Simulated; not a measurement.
## Electronic structure of Si$_{4}$Ag (slab) in real space

Input file:

```
crystal:
  lattice:
    - [3.8675355701, 0.0, 0.0]
    - [-1.9337677851, 3.3493840538, 0.0]
    - [0.0, 0.0, 19.437296709]
  atoms:
    - { symbol: Si, position: [0.3333333333, 0.6666666667, 0.2057899336] }
    - { symbol: Si, position: [0.0, 0.0, 0.2464055298] }
    - { symbol: Si, position: [0.0, 0.0, 0.3748662321] }
    - { symbol: Si, position: [0.6666666667, 0.3333333333, 0.4083539408] }
    - { symbol: Ag, position: [0.6666666667, 0.3333333333, 0.5400594983], spin: 1.0 }
basis:
  ecutwfc: 420
kpoints:
  mp_grid: { grid: [9, 9, 1] }
hamiltonian:
  xc: pbe
  pseudopotentials: { kind: paw, paw: { folder: soft_1 } }
scf:
  occupations: { method: gaussian, width: 0.05 }
output:
  forces: true
  eigenvalues: true
  populations: true
  write_density: true
  write_potential: true
  elf: true
  volumetric_format: npy
magnetization:
  spin_polarized: true
relax:
  adjacent_minimum: "off"
  f_tol: 0.025
  max_steps: 16
  constraints: [{ sites: [0, 1, 2, 3] }, { sites: [4], fix: xy }]
efield:
  axis: 3
  dipole_correction: true
  ramp_width: 0.04
```

Launched as:

```sh
dft run input.yaml --threads 1 --pin off --max-ram 3072MiB --backend cpu --events-out ev --progress --plain --runs-dir out
```

The fields are those of the run's last geometry, not of the input's.

A point of a scan over the structure, not its minimum; not relaxed (largest force 0.8 eV/Å); PAW files of the earlier set (soft_1); spin-polarised.

Computed with DFT PBE, scalar-relativistic, plane waves, PAW.

The density is the valence pseudo-density of a PAW calculation; it isn't the true density close to the nuclei.

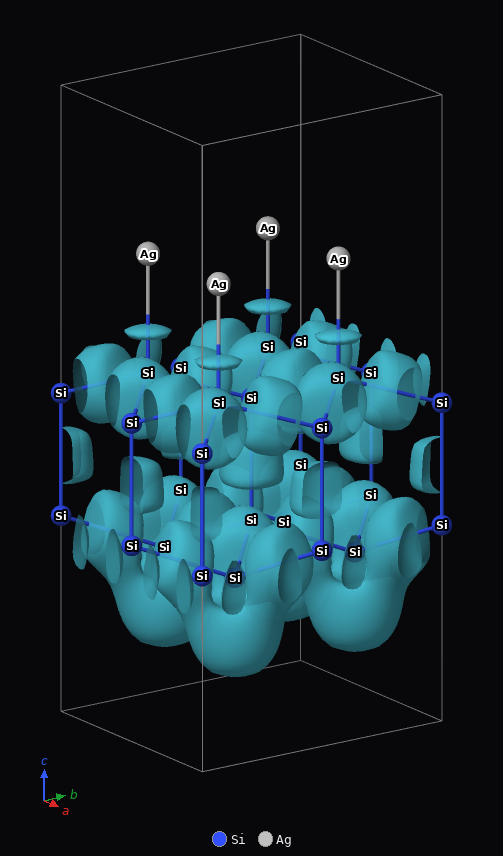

Figure 1. Isosurface of the ELF at 0.75 (cyan), seen slightly off an axis. Only the valence region is drawn (cores and ρ < 0.01 e/Å³ removed). Sticks mark near contacts.

What do the ELF domains correspond to?

At this value the surface marks out four regions between bonded Si–Si atoms, one lobe of the valence shell of Si pointing towards Ag (polar bonds) and one region on Si in which the atom's valence shell and bonds are merged, counted in one cell of 5 atoms. Counts are for one cell; the picture repeats the cell along the surface. Along the contacts the grid gives the following. Si–Si (2.33 Å): the ELF peaks at about 0.95 between the atoms. Si–Ag (2.43 Å): the ELF peaks at about 0.80 in the valence shell of Si, 0.9 Å from its nucleus, and is about 0.45 at the midpoint.

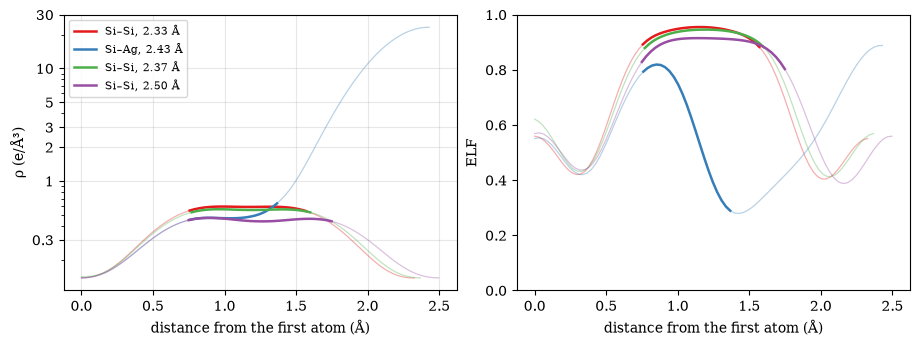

Figure 2. Valence pseudo-density and ELF along straight lines between neighbouring atoms. Thin, pale parts lie inside the atomic spheres.

Compare the contacts.

Si–Si (2.33 Å): ρ is about 0.59 e/Å³ halfway; the ELF peaks at about 0.95 between the atoms.
Si–Ag (2.43 Å): ρ is about 0.49 e/Å³ halfway; the ELF peaks at about 0.80 in the valence shell of Si, 0.9 Å from its nucleus, and is about 0.45 at the midpoint.
Si–Si (2.37 Å): ρ at the midpoint is about 0.55 e/Å³; the ELF peaks at about 0.95 between the atoms.
Si–Si (2.50 Å): ρ at the midpoint is about 0.44 e/Å³; the ELF peaks at about 0.90 between the atoms.

Metal or insulator at this level of theory?

It is metallic or semimetallic at this level of theory: no gap opens.

Timing: the PBE relaxation behind this (5 atoms in its input) needed 28 s (wall time) on one thread of AMD EPYC 9R45 (Zen 5), with a peak memory of 0.55 GiB. The host was shared, and the program was a development build.
